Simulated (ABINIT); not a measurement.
# How the atoms of ZrB₂ vibrate

ZrB₂ (space group P6/mmm, No. 191); a = 3.172 Å and c = 3.546 Å. The arrows show how the atoms move in three of the vibrations at the zone centre; half a period later all arrows turn round. Modes computed with PBE in ABINIT (a plane-wave cutoff of 816 eV and 9 × 9 × 8 k-points), at the computed lattice constants.

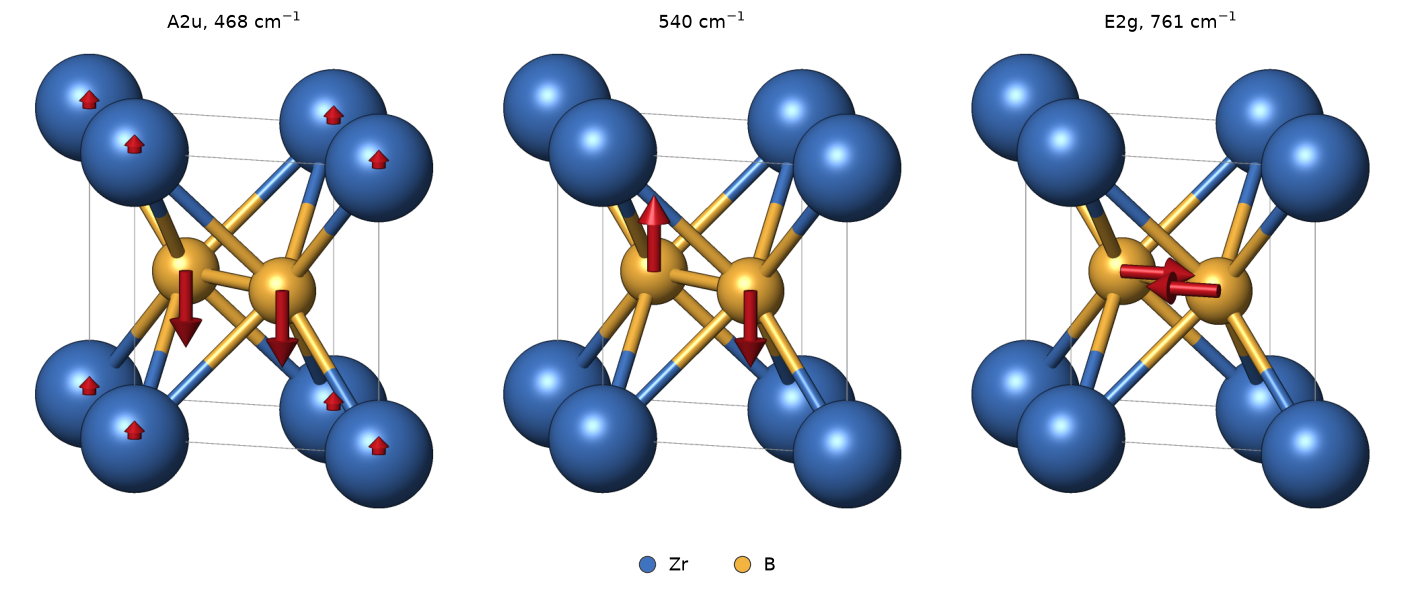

The A2u mode at 468 cm⁻¹: B has 81 % of the kinetic energy. The mode at 540 cm⁻¹: the Zr atom stays at rest and the B atoms move. The E2g mode at 761 cm⁻¹ is twofold, so the motion can also point elsewhere; in it the Zr atom stays at rest and the B atoms move.

Measured cost of this study's runs, whether or not they are used above (ABINIT, PBE, ZrB2, 3 atoms, k-mesh 9×9×8, cutoff 30 Ha), on shared hosts:

| run | hardware | wall time |
| --- | --- | --- |
| single point | 8 MPI ranks of Arm Neoverse V1 | 8.2 s |
| zone-centre linear response | 8 MPI ranks of Arm Neoverse V1 | 45 s |
| zone-centre analysis | 1 thread of Arm Neoverse V1 | 0.52 s |

Each time is that of one step. Some steps read the files of earlier runs, which need not all be listed here.
